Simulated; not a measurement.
**BAs (F-43m): least direct gap against volume**

The cell of BAs (F-43m) is scaled evenly and the response computed anew at each volume, on one mesh.

Cell: a, b, c = 3.378, 3.378, 3.378 Å (primitive vectors), 2 atoms.

Method: PBE, independent particles, k-mesh 8×8×8 with interpolation inside its cells, Gaussian parameter 0.1 eV.

Launch of the response step: `dft run input.yaml --threads 4 --pin off --max-ram 8192MiB --backend cpu --events-out ev --progress --plain --runs-dir out`. The series took 15 s in all, on 4 threads of Intel(R) Xeon(R) Platinum 8488C (Sapphire Rapids), on a shared host.

| V/V₀ | V (Å³, primitive cell) | least direct gap (eV) |
| --- | --- | --- |
| 0.94 | 25.62 | 3.3616 |
| 0.96 | 26.16 | 3.3334 |
| 0.98 | 26.71 | 3.3065 |
| 1.00 | 27.25 | 3.2808 |
| 1.02 | 27.80 | 3.2563 |
| 1.04 | 28.34 | 3.2327 |
| 1.06 | 28.89 | ? |

For small changes the quantity should be close to linear in ln V.

Working, on the rows shown:

| x = ln(V/V₀) | y = least direct gap |
| --- | --- |
| -0.0618754 | 3.3616 |
| -0.040822 | 3.3334 |
| -0.0202027 | 3.3065 |
| 0 | 3.2808 |
| 0.0198026 | 3.2563 |
| 0.0392207 | 3.2327 |

Means: x̄ = -0.010646, ȳ = 3.2952. Σ(x − x̄)(y − ȳ) = -0.009117, Σ(x − x̄)² = 0.007154. Slope = -0.009117 / 0.007154 = -1.274; intercept = ȳ − slope · x̄ = 3.2816. The line misses the rows shown by at most 0.0011 eV.

Problem. Fill in the last column of the withheld row.

Solution. At x = 0.058269 the line gives y = 3.2074 eV. The run gave 3.2100 eV, so the extrapolation is off by 0.0026 eV, 1.7 % of the range in the table.

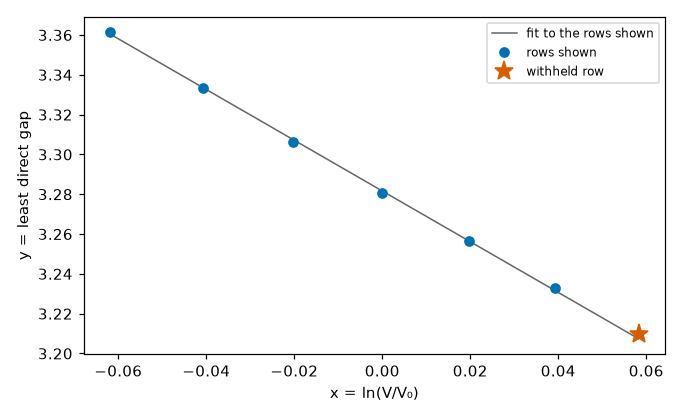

Between the rows on either side of x = 0 the slope is (3.2563 − 3.3065) / (0.019803 − (-0.020203)) = -1.255. That is a volume deformation potential of -1.3 eV: the least direct gap on this mesh widens by 13 meV for each per cent of compression. PBE gaps are as a rule too small. Spin-orbit coupling is left out.
